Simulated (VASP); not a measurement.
# A VASP study of H3CF (r2SCAN): structure first, properties next, part 7 of 7

Wanted: the relaxed cell of H3CF and its properties. The start is a cell from a database of measured crystal structures.

VASP 6.6.1; r2SCAN; plane waves and PAW (H, C, F).

So far, gap on the k-mesh (eV): step 2 (relaxing cell and atoms (r2SCAN)) 7.68; step 6 (total and projected DOS (r2SCAN)) 7.70; step 7 (field gradients at the nuclei (r2SCAN)) 7.68; step 8 (volume scan with r2SCAN) 7.85; step 9 (volume scan with r2SCAN (run 2)) 7.79.

## Step 12: Volume scan with r2SCAN (run 5)

Contents of INCAR:

```
SYSTEM = H3CF
PREC = Accurate
ENCUT = 520
EDIFF = 1E-06
NELM = 100
ISMEAR = 0
SIGMA = 0.05
LREAL = .FALSE.
ALGO = Normal
METAGGA = R2SCAN
LASPH = .TRUE.
NBANDS = 48
LORBIT = 11
LWAVE = .FALSE.
LCHARG = .FALSE.
KPAR = 8
ISIF = 2
```

Contents of POSCAR:

```
H3CF
1.0
    3.9189508381      0.0000000000      0.0017735393
    0.0000000000      7.4359824860      0.0000000000
   -2.6087151859      0.0000000000      6.2260270171
H C F
12 4 4
Direct
    0.1560159620      0.6734266924      0.3526594678
    0.8439840380      0.1734266924      0.1473405322
    0.8439840380      0.3265733076      0.6473405322
    0.1560159620      0.8265733076      0.8526594678
    0.8833037790      0.6010790024      0.0815406642
    0.1166962210      0.1010790024      0.4184593358
    0.1166962210      0.3989209976      0.9184593358
    0.8833037790      0.8989209976      0.5815406642
    0.7271121073      0.5534600383      0.2954204182
    0.2728878927      0.0534600383      0.2045795818
    0.2728878927      0.4465399617      0.7045795818
    0.7271121073      0.9465399617      0.7954204182
    0.8765492596      0.6482246014      0.2337639533
    0.1234507404      0.1482246014      0.2662360467
    0.1234507404      0.3517753986      0.7662360467
    0.8765492596      0.8517753986      0.7337639533
    0.6795929171      0.8151008828      0.1915790638
    0.3204070829      0.3151008828      0.3084209362
    0.3204070829      0.1848991172      0.8084209362
    0.6795929171      0.6848991172      0.6915790638
```

Contents of KPOINTS:

```
Automatic mesh
0
Gamma
6 3 4
0 0 0
```

Potentials, in the order of the species: H, C and F (PBE family, release 64).

The run is started by

```console
$ mpirun -np 8 vasp_std
```

Log:

```text
[... set-up lines as in an earlier step ...]
 entering main loop
       N       E                     dE             d eps       ncg     rms          rms(c)
DAV:   1     0.245874524054E+03    0.24587E+03   -0.27705E+04  2688   0.106E+03
DAV:   2    -0.104210385746E+03   -0.35008E+03   -0.33863E+03  3408   0.248E+02
DAV:   3    -0.126422514083E+03   -0.22212E+02   -0.22071E+02  3368   0.627E+01
DAV:   4    -0.126644400361E+03   -0.22189E+00   -0.22172E+00  3152   0.715E+00
[...]
DAV:  13    -0.105483605446E+03   -0.44463E-04   -0.14519E-04  2856   0.558E-02    0.691E-03
DAV:  14    -0.105483610244E+03   -0.47974E-05   -0.11400E-05  3120   0.228E-02    0.774E-03
DAV:  15    -0.105483609500E+03    0.74365E-06   -0.29392E-06  2664   0.118E-02
   1 F= -.10548361E+03 E0= -.10548361E+03  d E =-.247057E-11
```

Elapsed: 2.4 min, on 8 MPI ranks of AMD EPYC 7R43, shared host; peak memory 3.2 GiB; 19 min of CPU time.

OUTCAR, selected parts (step 12):

```text
  Total       -1.7011320     -2.0671972     -1.6279277      0.0000000      0.0000000     -0.0361211
  in kB      -15.0192096    -18.2511811    -14.3728922      0.0000000      0.0000000     -0.3189111
  external PRESSURE =     -15.8810943 kB  Pullay stress =       0.0000000 kB

 POSITION                                       TOTAL-FORCE (eV/Angst)
 -----------------------------------------------------------------------------------
     -0.30857      5.00759      2.19594        -0.177055     -0.018471     -0.158488
      2.92316      1.28960      0.91884         0.177055     -0.018471      0.158488
      1.61880      2.42839      4.03186         0.177055      0.018471      0.158488
     -1.61293      6.14638      5.30896        -0.177055      0.018471     -0.158488
      3.24891      4.46961      0.50924        -0.103674      0.100622      0.196736
     -0.63431      0.75162      2.60555         0.103674      0.100622     -0.196736
     -1.93867      2.96637      5.71856         0.103674     -0.100622     -0.196736
      1.94455      6.68436      3.62225        -0.103674     -0.100622      0.196736
      2.07885      4.11552      1.84059         0.150489      0.170310     -0.082301
      0.53574      0.39753      1.27420        -0.150489      0.170310      0.082301
     -0.76861      3.32046      4.38722        -0.150489     -0.170310      0.082301
      0.77449      7.03845      4.95360         0.150489     -0.170310     -0.082301
      2.82533      4.82019      1.45698        -0.000868      0.011159     -0.007312
     -0.21074      1.10220      1.65781         0.000868      0.011159      0.007312
[...]
-----------------------------------------------------------------------------------
    total drift:                               -0.000000      0.000000      0.000000

  FREE ENERGIE OF THE ION-ELECTRON SYSTEM (eV)
  ---------------------------------------------------
  free  energy   TOTEN  =      -105.4836094999 eV

  energy  without entropy=     -105.4836094999  energy(sigma->0) =     -105.48360950

[... 1 part as in an earlier step ...]

[... 2 further parts left out ...]
[key lines of the parts left out:]
E-fermi :  -3.9603
```

The pressure falls from -0.01 to -1.59 GPa.

The run ends at a pressure of -1.59 GPa, with forces up to 0.30 eV/Å.

## Step 13: Volume scan with r2SCAN (run 6)

INCAR is that of step 12.

Edit POSCAR of step 12 so:

```diff
@@ -2,5 +2,5 @@
 1.0
-    3.9189508381      0.0000000000      0.0017735393
-    0.0000000000      7.4359824860      0.0000000000
-   -2.6087151859      0.0000000000      6.2260270171
+    3.9443992838      0.0000000000      0.0017850561
+    0.0000000000      7.4842694395      0.0000000000
+   -2.6256553696      0.0000000000      6.2664568969
 H C F
```

KPOINTS is that of step 12.

The run is started by

```console
$ mpirun -np 8 vasp_std
```

Log:

```text
[... set-up lines as in an earlier step ...]
 entering main loop
       N       E                     dE             d eps       ncg     rms          rms(c)
DAV:   1     0.249050002175E+03    0.24905E+03   -0.27513E+04  2688   0.106E+03
DAV:   2    -0.103223301108E+03   -0.35227E+03   -0.33916E+03  3416   0.248E+02
DAV:   3    -0.126209780256E+03   -0.22986E+02   -0.22841E+02  3360   0.634E+01
DAV:   4    -0.126443011165E+03   -0.23323E+00   -0.23305E+00  3136   0.732E+00
[...]
DAV:  13    -0.105439792155E+03   -0.49102E-04   -0.15844E-04  2872   0.576E-02    0.693E-03
DAV:  14    -0.105439797482E+03   -0.53263E-05   -0.11257E-05  3168   0.222E-02    0.809E-03
DAV:  15    -0.105439796626E+03    0.85577E-06   -0.33593E-06  2688   0.125E-02
   1 F= -.10543980E+03 E0= -.10543980E+03  d E =-.640114E-11
```

It took 2.5 min on 8 MPI ranks; peak memory 3.3 GiB.

From OUTCAR (step 13):

```text
  Total       -3.3136753     -4.0469073     -3.1532088      0.0000000      0.0000000     -0.1119653
  in kB      -28.6936533    -35.0428286    -27.3041476      0.0000000      0.0000000     -0.9695255
  external PRESSURE =     -30.3468765 kB  Pullay stress =       0.0000000 kB

 POSITION                                       TOTAL-FORCE (eV/Angst)
 -----------------------------------------------------------------------------------
     -0.31057      5.04011      2.21020        -0.346080     -0.038674     -0.312667
      2.94214      1.29797      0.92481         0.346080     -0.038674      0.312667
      1.62932      2.44416      4.05804         0.346080      0.038674      0.312667
     -1.62340      6.18630      5.34343        -0.346080      0.038674     -0.312667
      3.27001      4.49864      0.51255        -0.200418      0.192049      0.386191
     -0.63843      0.75650      2.62247         0.200418      0.192049     -0.386191
     -1.95126      2.98563      5.75569         0.200418     -0.192049     -0.386191
      1.95718      6.72777      3.64578        -0.200418     -0.192049      0.386191
      2.09235      4.14224      1.85254         0.292164      0.331771     -0.164871
      0.53922      0.40011      1.28248        -0.292164      0.331771      0.164871
     -0.77360      3.34203      4.41570        -0.292164     -0.331771      0.164871
      0.77952      7.08416      4.98577         0.292164     -0.331771     -0.164871
      2.84368      4.85149      1.46644        -0.005999      0.019822     -0.009922
     -0.21211      1.10935      1.66858         0.005999      0.019822      0.009922
[...]
-----------------------------------------------------------------------------------
    total drift:                               -0.000000      0.000000      0.000000

  FREE ENERGIE OF THE ION-ELECTRON SYSTEM (eV)
  ---------------------------------------------------
  free  energy   TOTEN  =      -105.4397966258 eV

  energy  without entropy=     -105.4397966258  energy(sigma->0) =     -105.43979663

[... 1 part as in an earlier step ...]

[... 2 further parts left out ...]
[key lines of the parts left out:]
E-fermi :  -4.0563
```

The pressure falls from -1.59 to -3.03 GPa.

The run ends at a pressure of -3.03 GPa, with forces up to 0.57 eV/Å.

## Step 14: Volume scan with r2SCAN (run 7)

A prediction first. A parabola through the 6 pressures of evenly scaled cells so far, P = -0.01 -82.7 t +145 t² GPa with t = ln(V/V₁) and V₁ the volume at scale 1, gives -4.34 GPa at t = +0.0583.

INCAR is that of step 13.

Edit POSCAR of step 13 so:

```diff
@@ -2,5 +2,5 @@
 1.0
-    3.9443992838      0.0000000000      0.0017850561
-    0.0000000000      7.4842694395      0.0000000000
-   -2.6256553696      0.0000000000      6.2664568969
+    3.9695235235      0.0000000000      0.0017964262
+    0.0000000000      7.5319412308      0.0000000000
+   -2.6423797400      0.0000000000      6.3063717112
 H C F
```

KPOINTS is that of step 13.

The run is started by

```console
$ mpirun -np 8 vasp_std
```

Log:

```text
[... set-up lines as in an earlier step ...]
 entering main loop
       N       E                     dE             d eps       ncg     rms          rms(c)
DAV:   1     0.248183128092E+03    0.24818E+03   -0.27386E+04  2688   0.105E+03
DAV:   2    -0.102730093436E+03   -0.35091E+03   -0.33866E+03  3416   0.246E+02
DAV:   3    -0.125978331351E+03   -0.23248E+02   -0.23098E+02  3376   0.639E+01
DAV:   4    -0.126219920156E+03   -0.24159E+00   -0.24137E+00  3136   0.743E+00
[...]
DAV:  13    -0.105364840760E+03   -0.54711E-04   -0.17223E-04  2824   0.598E-02    0.698E-03
DAV:  14    -0.105364846617E+03   -0.58574E-05   -0.11137E-05  3176   0.216E-02    0.843E-03
DAV:  15    -0.105364845659E+03    0.95883E-06   -0.37583E-06  2848   0.132E-02
   1 F= -.10536485E+03 E0= -.10536485E+03  d E =-.834395E-21
```

The job ended after 2.5 min (8 MPI ranks; peak memory 3.4 GiB; 20 min of CPU time).

OUTCAR, selected parts (step 14):

```text
  Total       -4.8525904     -5.9282305     -4.6124129      0.0000000      0.0000000     -0.1816288
  in kB      -41.2265515    -50.3649554    -39.1860554      0.0000000      0.0000000     -1.5430783
  external PRESSURE =     -43.5925208 kB  Pullay stress =       0.0000000 kB

 POSITION                                       TOTAL-FORCE (eV/Angst)
 -----------------------------------------------------------------------------------
     -0.31255      5.07221      2.22428        -0.506662     -0.057896     -0.459093
      2.96088      1.30624      0.93070         0.506662     -0.057896      0.459093
      1.63969      2.45973      4.08389         0.506662      0.057896      0.459093
     -1.63374      6.22570      5.37747        -0.506662      0.057896     -0.459093
      3.29083      4.52729      0.51581        -0.292259      0.278792      0.566045
     -0.64250      0.76132      2.63917         0.292259      0.278792     -0.566045
     -1.96369      3.00465      5.79236         0.292259     -0.278792     -0.566045
      1.96964      6.77062      3.66900        -0.292259     -0.278792      0.566045
      2.10568      4.16863      1.86434         0.426778      0.485099     -0.243266
      0.54266      0.40266      1.29065        -0.426778      0.485099      0.243266
     -0.77853      3.36331      4.44383        -0.426778     -0.485099      0.243266
      0.78449      7.12928      5.01752         0.426778     -0.485099     -0.243266
      2.86179      4.88239      1.47578        -0.008823      0.024496     -0.011708
     -0.21346      1.11642      1.67921         0.008823      0.024496      0.011708
[...]
-----------------------------------------------------------------------------------
    total drift:                               -0.000000      0.000000      0.000000

  FREE ENERGIE OF THE ION-ELECTRON SYSTEM (eV)
  ---------------------------------------------------
  free  energy   TOTEN  =      -105.3648456586 eV

  energy  without entropy=     -105.3648456586  energy(sigma->0) =     -105.36484566

[... 1 part as in an earlier step ...]

[... 2 further parts left out ...]
[key lines of the parts left out:]
E-fermi :  -4.0377
```

The pressure falls from -3.03 to -4.36 GPa. The parabola predicted -4.34 GPa, +0.02 GPa off.

## Step 15: The series together

Times are for 8 MPI ranks of AMD EPYC 7R43, shared host. Results by setting:

```
no.  volume scale  energy above the lowest point (meV/atom)  pressure (GPa)  gap on the k-mesh (eV)     time  memory (GiB)
  1          0.94                                     10.21           5.662                   7.845  2.3 min           3.0
  2          0.96                                      4.67           3.601                   7.788  2.4 min           3.1
  3          0.98                                      1.32           1.715                   7.732  2.4 min           3.2
  4             1                                         0       -0.009620                   7.677  2.4 min           3.2
  5          1.02                                       0.5          -1.588                   7.623  2.4 min           3.2
  6          1.04                                      2.69          -3.035                   7.570  2.5 min           3.3
  7          1.06                                      6.44          -4.359                   7.517  2.5 min           3.4
```

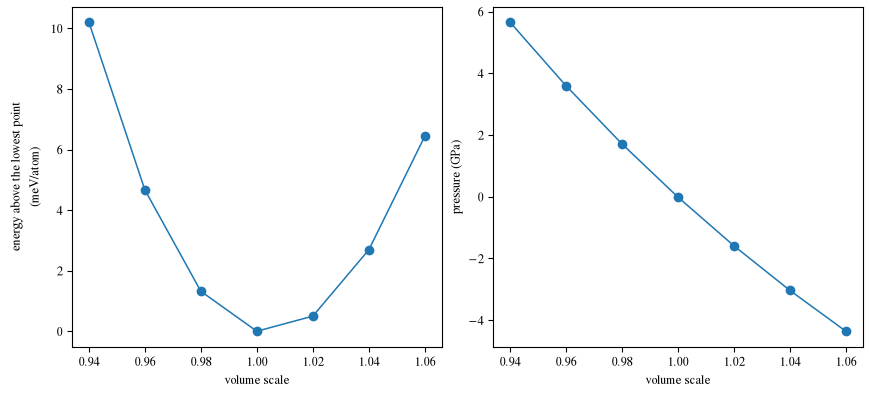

The series as plots.

## Step 16: Fit for r2SCAN

This step: Birch-Murnaghan fit, r2SCAN; plane waves and PAW (VASP 6.6.1).

Derived from the runs above.

Numbers from this step:

```yaml
pressure_derivative_of_the_bulk_modulus: 3.381
r_m_s_error_of_the_fit: 3.20e-6 eV/atom
minimum_inside_the_sampled_range: yes
bulk_modulus: 81.67 GPa
equilibrium_volume_of_the_fit: 8.933 Å³/atom
```

Table of energy above the fitted minimum by volume:

```
volume (Å³/atom)  energy above the fitted minimum (eV/atom)
           8.362                                     0.0103
           8.540                                    0.00472
           8.718                                    0.00137
           8.896                                     4.6e-5
           9.073                                     5.5e-4
           9.251                                    0.00274
           9.429                                    0.00649
```

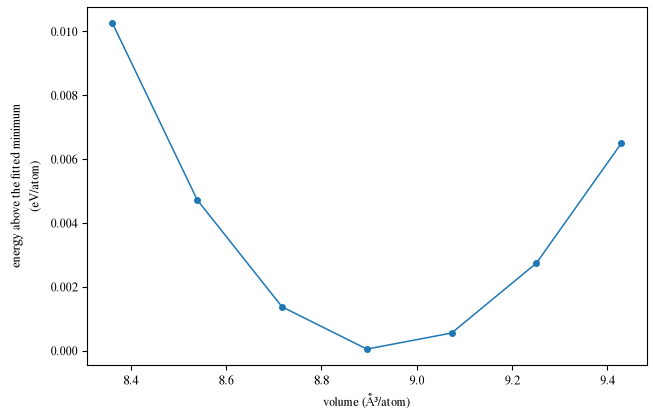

Energy above the fitted minimum, plotted against volume.

The fitted volume lies +0.42 % from the relaxed one. At a finite cutoff and mesh the minimum of the energy and the zero of the stress don't quite coincide, and the relaxation stops at a threshold. The atoms bear forces along the scan, since they were held; freeing them would lower the modulus.

## Step 17: Summary of results

```yaml
relaxed_volume: 8.896 Å³/atom
relaxed_conventional_cell_a_b_c: 3.893, 7.387, 6.706 Å; angles 90.0, 112.7, 90.0°
space_group_after_relaxing_within_0p02_a: P2_1/c (No. 14)
band_gap: 7.68 eV, indirect (least direct gap of that run 7.76 eV)
gap_among_the_points_of_the_dos_mesh_alone_an_upper_bound: 7.70 eV
largest_field_gradient_vzz: 286.47 V/Å² on F17
bulk_modulus_from_the_fit: 81.7 GPa
volume_from_the_fit: 8.93 Å³/atom
```

What this shows: With r2SCAN, H3CF relaxes to 8.896 Å³/atom in space group P2_1/c (held by the symmetry of the run), has an indirect gap of 7.68 eV and has a bulk modulus of 81.7 GPa at fixed shape and positions, an upper bound. Against the listed cell the volume lies -4.9 % (a -1.7 %, b -1.5 %, c -1.8 %). Bands along the symmetry lines (r2SCAN): The path shows an indirect gap of 7.85 eV (valence top at Γ, conduction bottom at Z). The least direct gap is 7.87 eV. Semilocal functionals usually underestimate gaps. The bonds form molecules, and without a dispersion term the spacing between them, and what depends on it, is unreliable. No search among competing phases was made, and a listed structure need not be the one stable at ambient conditions. All values are for a static lattice at zero temperature.

[Lines on the potential files, build, host, timing and source positions are cut from VASP's logs without a mark.]

[Logs are printed without paths, hosts, clocks, repeated set-up lines and the standing remarks that a program may print on its own settings, such as how far it seeks lower states.]

[Hosts, paths, dates, database ids (printed as entryN), source tags and the programs' standing remarks are cut or masked in the printed files.]

[A measured line is paired with the nearest computed mode of its activity, which favours agreement.]

[In band tables of VASP the shares of atoms and orbitals are scaled to a sum of 1 inside the atoms' spheres.]
